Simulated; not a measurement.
## Single-point calculation, with input and output: SiO₂

The run: single-point calculation of SiO₂ (Pmma, 18 atoms in the cell). Method and program: DFT LDA, scalar-relativistic, plane waves, PAW, no spin polarisation.

The structure derives from a Materials Project entry. Figures and captions count atoms from 1; the log counts them from 0 in places.

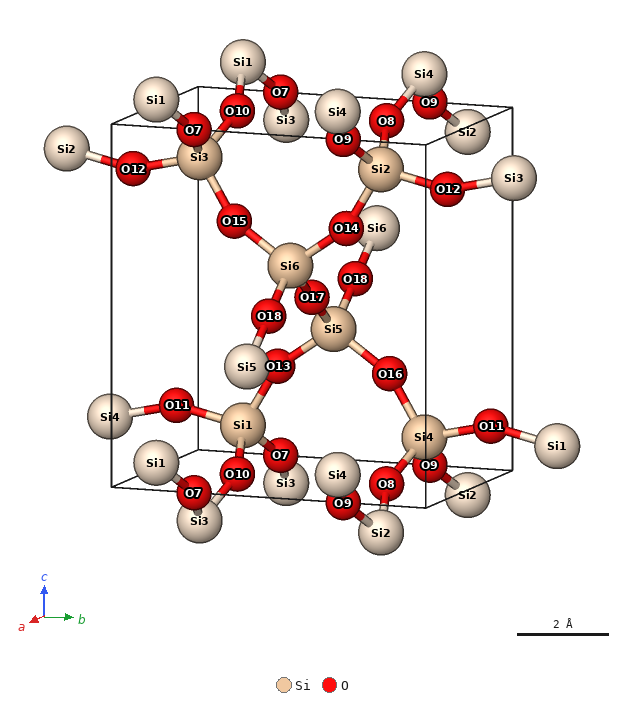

*The structure (ball-and-stick view of the cell of the calculation, seen slightly off an axis; neighbours outside the cell are drawn fainter; atoms are numbered from 1 in the order of the input). An atom can appear more than once, as a periodic image.*

### Input file
```yaml
crystal:
  lattice:
    - [5.23827461, 0.0, 0.0]
    - [0.0, 7.44058448, 0.0]
    - [0.0, 0.0, 8.12286306]
  atoms:
    - { symbol: Si, position: [0.25, 0.21134974, 0.10525569] }
    - { symbol: Si, position: [0.75, 0.78865026, 0.89474431] }
    - { symbol: Si, position: [0.75, 0.21134974, 0.89474431] }
    - { symbol: Si, position: [0.25, 0.78865026, 0.10525569] }
    - { symbol: Si, position: [0.25, 0.5, 0.38688496] }
    - { symbol: Si, position: [0.75, 0.5, 0.61311504] }
    - { symbol: O, position: [0.0, 0.26266146, 0.0] }
    - { symbol: O, position: [0.5, 0.73733854, 0.0] }
    - { symbol: O, position: [0.0, 0.73733854, 0.0] }
    - { symbol: O, position: [0.5, 0.26266146, 0.0] }
    - { symbol: O, position: [0.25, 0.0, 0.14827792] }
    - { symbol: O, position: [0.75, 0.0, 0.85172208] }
    - { symbol: O, position: [0.25, 0.32187985, 0.27441452] }
    - { symbol: O, position: [0.75, 0.67812015, 0.72558548] }
    - { symbol: O, position: [0.75, 0.32187985, 0.72558548] }
    - { symbol: O, position: [0.25, 0.67812015, 0.27441452] }
    - { symbol: O, position: [0.5, 0.5, 0.5] }
    - { symbol: O, position: [0.0, 0.5, 0.5] }
basis:
  ecutwfc: 420
kpoints:
  mp_grid: { grid: [4, 4, 2] }
hamiltonian:
  xc: lda
scf:
  occupations: { method: gaussian, width: 0.1 }
output:
  forces: true
  stress: true
  eigenvalues: true
```

Launch command:
```bash
dft run input.yaml --threads 4 --pin off --max-ram 10240MiB --backend cpu --events-out ev --progress --plain --runs-dir out
```

### Log
```
Engine: dft, x86_64-unknown-linux-gnu
Pseudopotentials: kind: paw
Pseudopotential: Si, paw, valence charge 4, recommended cutoff 420 eV (normal), Si.paw
Pseudopotential: O, paw, valence charge 6, recommended cutoff 420 eV (normal), O.paw
Functional definition: SPW92
  exchange = slater_x
  correlation = pw_c
Crystal: 18 atoms, lattice volume = 316.595 Å³
Basis set: ecut = 420 eV, 6239 PW (Γ)
Bands: 66, of which v1, the nominal top of the filled ones, is band 48 counted from 1 (47 counted from 0)
Symmetry: 8 space group operations
Space group: Pmma (ITA 51), of the structure as read, at distance tolerance 6.8e-5 Å
k-points: 18 of 32
Non-local potential: Si, projectors of the file, l = 0: 2, l = 1: 2, l = 2: 2
Non-local potential: O, projectors of the file, l = 0: 2, l = 1: 2, l = 2: 1
PAW form: soft (Blöchl's): semilocal exchange-correlation on the pseudo side does not see the compensation charge
PAW frozen core: Si, regenerated for the run's functional, and the local potential with it (the file was generated under x = pbe(κ = 0.804, μ = 0.2195149727645171), c = pbe(β = 0.06672455060314922))
PAW frozen core: O, regenerated for the run's functional, and the local potential with it (the file was generated under x = pbe(κ = 0.804, μ = 0.2195149727645171), c = pbe(β = 0.06672455060314922))
PAW one-centre angular grid: Si, 110 points (default); XC on 64 Gauss nodes
PAW one-centre angular grid: O, 110 points (default); XC on 64 Gauss nodes
Initial density: superposition of atomic densities (neutral atoms: chi_scale 0, normalization atom), corrected by the library's trained network
Initial wavefunctions: pseudopotential atomic-orbital guess
Functional: x = slater, c = lda
SCF iter   1: F=—  HF=-10336.001307 eV  |F-HF|=—  |Δ(HF+E_count)|=         —  Δρ=1.17e-2  dr2=3.86e-1  ethr=1.77e-3  ⟨swp⟩=7.7  Hψ=6253  notcnv=0  defer=19
preconditioner: auto → Resta (q_TF=auto, 2.236 Å⁻¹)  ε∞=2.6  [insulator: Δε(μ)=5.225 eV  Ē_g=16.141 eV  σ=0.100 eV  W_gap=1.00  n_scr=62 (ndim 8)  ℏωp=20.4 eV  f_vac=0.344  D(μ)=0.00/eV (n_scr^D=0)  ε∞_Penn≈2.6  vacuum switching on, ρ_ref=1.9e-2 e/Å³]
SCF iter   2: F=—  HF=-10335.891931 eV  |F-HF|=—  |Δ(HF+E_count)|=   1.09e-1  Δρ=3.22e-3  dr2=1.02e-2  ethr=4.02e-4  ⟨swp⟩=2.0  Hψ=2106  notcnv=0  defer=228
SCF iter   3: F=—  HF=-10335.888990 eV  |F-HF|=—  |Δ(HF+E_count)|=   2.94e-3  Δρ=1.34e-3  dr2=3.02e-3  ethr=1.07e-5  ⟨swp⟩=2.0  Hψ=1576  notcnv=0  defer=48
automatic band count: iteration 3 solves 56 bands in place of 66: the levels show a gap, and the empty bands left out lie too high to hold charge; the band table lists the bands solved (type scf.n_extra_bands for more)
SCF iter   4: F=—  HF=-10335.888058 eV  |F-HF|=—  |Δ(HF+E_count)|=   9.32e-4  Δρ=3.98e-4  dr2=3.02e-4  ethr=3.14e-6  ⟨swp⟩=1.1  Hψ=955  notcnv=0  defer=48
SCF iter   5: F=—  HF=-10335.887971 eV  |F-HF|=—  |Δ(HF+E_count)|=   8.63e-5  Δρ=7.32e-5  dr2=1.27e-5  ethr=3.14e-7  ⟨swp⟩=2.0  Hψ=1734  notcnv=0  defer=48
SCF iter   6: F=—  HF=-10335.887760 eV  |F-HF|=—  |Δ(HF+E_count)|=   2.11e-4  Δρ=1.37e-5  dr2=4.60e-7  ethr=1.32e-8  ⟨swp⟩=2.0  Hψ=1659  notcnv=0  defer=48
SCF iter   7: F=-10335.887760 eV  HF=-10335.887760 eV  |F-HF|=2.39e-9  |Δ(HF+E_count)|=   4.60e-8  Δρ=2.83e-6  dr2=1.94e-8  ethr=1.04e-10  ⟨swp⟩=12.7  Hψ=5148  notcnv=0
SCF 1 converged in 7 iterations: F = -10335.887760 eV  dr2 = 1.94e-8
  greatest PAW one-centre occupation: 0.856 electrons in one spin orbital (limit 2), on the O atom at site 9 (counted from 0), in its partial waves of l = 0
```

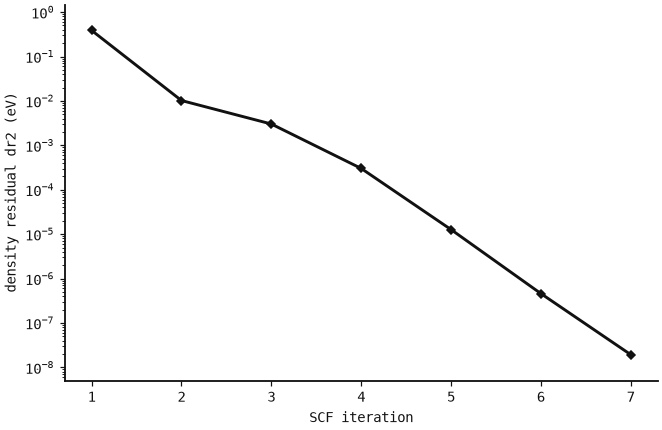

*Convergence of the self-consistent field: density residual dr2 against the SCF iteration.*

The residual falls at every step.

```
SCF converged after 7 iterations
Free energy (F): -10335.887760 eV
Harris-Foulkes:  -10335.887760 eV  (|F-HF|=2.39e-9)
Internal energy: -10335.887760 eV  (E = F + TS)
E sigma→0 (E₀):  -10335.887760 eV
Fermi energy:    2.251825 eV
--- Per-component energies (eV) ---
  E_band       = -716.079672
  E_kinetic    = 2403.079660
  E_local      = -8859.661569  (includes V_loc(G=0)·N_el)
  E_nonlocal   = 752.653880
  E_hartree    = 3436.737788
  E_xc         = -1202.801997
  E_vxc        = -1407.423787  (∫ρ·V_xc dr)
  E_paw        = -4699.351501  (= ΣΔE_a)
  E_vpaw       = -478.238350  (= ΣTr[D̂ρ^β])
  E_aug_tail   = 0.032033  (compensation charges beyond the density's cutoff)
  E_ewald      = -2168.245097
  E_core_change = 1.669042  (= ΣΔE_core)
  E_smearing   = -0.000000  (= −TS)
  E_closure    = 0.000000  (closes the sum)
  Σ components = -10335.887760   (vs F -10335.887760, Δ=0.00e0)
--- Forces (eV/Å), atoms counted from 1 ---
  atom   1  Si     0.00000000    -0.05037841    -0.05123356
  atom   2  Si     0.00000000     0.05037841     0.05123356
  atom   3  Si     0.00000000    -0.05037841     0.05123356
  atom   4  Si     0.00000000     0.05037841    -0.05123356
  atom   5  Si     0.00000000     0.00000000    -0.07383093
  atom   6  Si     0.00000000     0.00000000     0.07383093
  atom   7  O     -0.00000000    -0.03640748     0.00000000
  atom   8  O     -0.00000000     0.03640748    -0.00000000
  atom   9  O     -0.00000000     0.03640748     0.00000000
  atom  10  O     -0.00000000    -0.03640748     0.00000000
  atom  11  O      0.00000000     0.00000000    -0.03416012
  atom  12  O      0.00000000     0.00000000     0.03416012
  atom  13  O      0.00000000     0.03885224    -0.01665575
  atom  14  O      0.00000000    -0.03885224     0.01665575
  atom  15  O      0.00000000     0.03885224     0.01665575
  atom  16  O      0.00000000    -0.03885224    -0.01665575
  atom  17  O     -0.00000000     0.00000000     0.00000000
  atom  18  O     -0.00000000     0.00000000     0.00000000
  max |Σ_I F_I| component: 1.39e-17 eV/Å
--- Stress (GPa, compression-positive) ---
       -1.267671       0.000000       0.000000
        0.000000      -1.354165       0.000000
        0.000000       0.000000      -1.241121
  P = ⅓ Tr σ = -1.2877 GPa (-12.877 kbar)
--- Band table (eV; the first three rows and the last of 18) ---
  k-point 0: bands = ["-19.7339", "-19.0599", "-19.0386", "-18.8100", "-17.9626", "-17.9414", "-17.6617", "-17.6424", "-17.5968", "-17.5902", "-17.5816", "-17.5614", "-9.9175", "-9.7111", "-8.3066", "-7.8825", "-7.4448", "-6.3608", "-6.3590", "-6.1589", "-6.1212", "-5.8698", "-5.8167", "-5.6548", "-4.1381", "-3.7096", "-3.5689", "-3.3799", "-3.0033", "-2.9565", "-2.8910", "-2.7996", "-2.7260", "-2.5654", "-2.5336", "-2.3550", "-2.1946", "-2.1020", "-2.0835", "-1.9349", "-1.5100", "-1.3887", "-1.3077", "-1.0535", "-1.0522", "-0.8763", "-0.7569", "-0.4511", "4.9514", "7.4497", "7.5249", "7.9047", "7.9550", "8.0350", "8.4368", "8.6964"]
  k-point 1: bands = ["-19.6368", "-19.3749", "-19.0372", "-18.3838", "-18.1772", "-17.9521", "-17.6416", "-17.6412", "-17.6022", "-17.5968", "-17.5801", "-17.5626", "-9.7328", "-9.5987", "-8.9853", "-7.8322", "-6.9178", "-6.4054", "-6.2960", "-6.2238", "-6.0411", "-5.8884", "-5.8821", "-5.8218", "-4.1511", "-3.7077", "-3.4864", "-3.2707", "-3.0637", "-2.9909", "-2.8154", "-2.7901", "-2.6481", "-2.6245", "-2.5986", "-2.3568", "-2.2588", "-2.1060", "-2.1033", "-1.8567", "-1.6045", "-1.4446", "-1.3638", "-1.1737", "-1.0486", "-0.8021", "-0.5972", "-0.4604", "5.5688", "6.0434", "7.7724", "7.9147", "8.1493", "8.3166", "8.7259", "8.7320"]
  k-point 2: bands = ["-19.6777", "-19.2870", "-18.8692", "-18.7429", "-18.2672", "-17.6947", "-17.6558", "-17.6360", "-17.6035", "-17.5925", "-17.5802", "-17.5611", "-10.2681", "-9.2403", "-8.4069", "-8.1347", "-7.0926", "-6.4342", "-6.3398", "-6.2105", "-6.1467", "-5.9471", "-5.7602", "-5.6253", "-4.0049", "-3.6784", "-3.5465", "-3.4193", "-2.9960", "-2.9400", "-2.8936", "-2.7949", "-2.7621", "-2.5471", "-2.5110", "-2.4239", "-2.3153", "-2.2035", "-2.0089", "-1.9758", "-1.8058", "-1.4590", "-1.1886", "-1.1040", "-0.9113", "-0.7260", "-0.6898", "-0.4549", "5.2234", "6.8874", "7.5767", "7.6938", "8.1917", "8.2324", "8.3194", "8.4637"]
  k-point 17: bands = ["-19.0863", "-19.0863", "-19.0525", "-19.0525", "-18.2726", "-18.2726", "-17.6170", "-17.6170", "-17.6057", "-17.6057", "-17.5885", "-17.5885", "-9.2926", "-9.2926", "-7.6556", "-7.6556", "-7.4788", "-7.4788", "-6.2561", "-6.2561", "-6.0288", "-6.0288", "-5.6051", "-5.6051", "-3.9152", "-3.9152", "-3.4168", "-3.4168", "-3.1083", "-3.1083", "-3.0487", "-3.0487", "-2.6317", "-2.6317", "-2.3847", "-2.3847", "-2.2332", "-2.2332", "-2.0367", "-2.0367", "-1.7638", "-1.7638", "-1.3845", "-1.3845", "-1.3388", "-1.3388", "-0.6520", "-0.6520", "7.5735", "7.5735", "7.6389", "7.6389", "8.0685", "8.0685", "8.1158", "8.1158"]
```

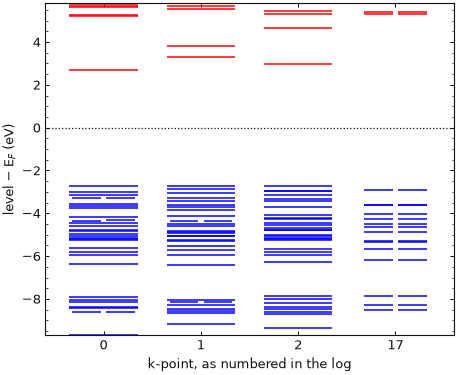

*Kohn–Sham levels near the Fermi level (dotted) at the few k-points that the log prints; levels within 0.02 eV of each other stand side by side.*

Among these points the highest filled and lowest empty levels are 5.40 eV apart, which is the gap on the mesh.

### Key numbers

```tsv
quantity	value
outcome	converged
space group (tolerance 0.01 Å)	Pmma (51)
electrons treated	96
free energy	−10335.8878 eV
Fermi energy	2.252 eV
gap on the k-point mesh	5.40 eV
pressure	−1.29 GPa
largest force (length of the vector)	0.074 eV/Å
hardware	4 threads of Intel Xeon @ 2.50GHz (Skylake/Cascade Lake), 189 GiB of memory available, shared host
wall time	15 s (CPU time 56 s)
peak memory	0.91 GiB
```
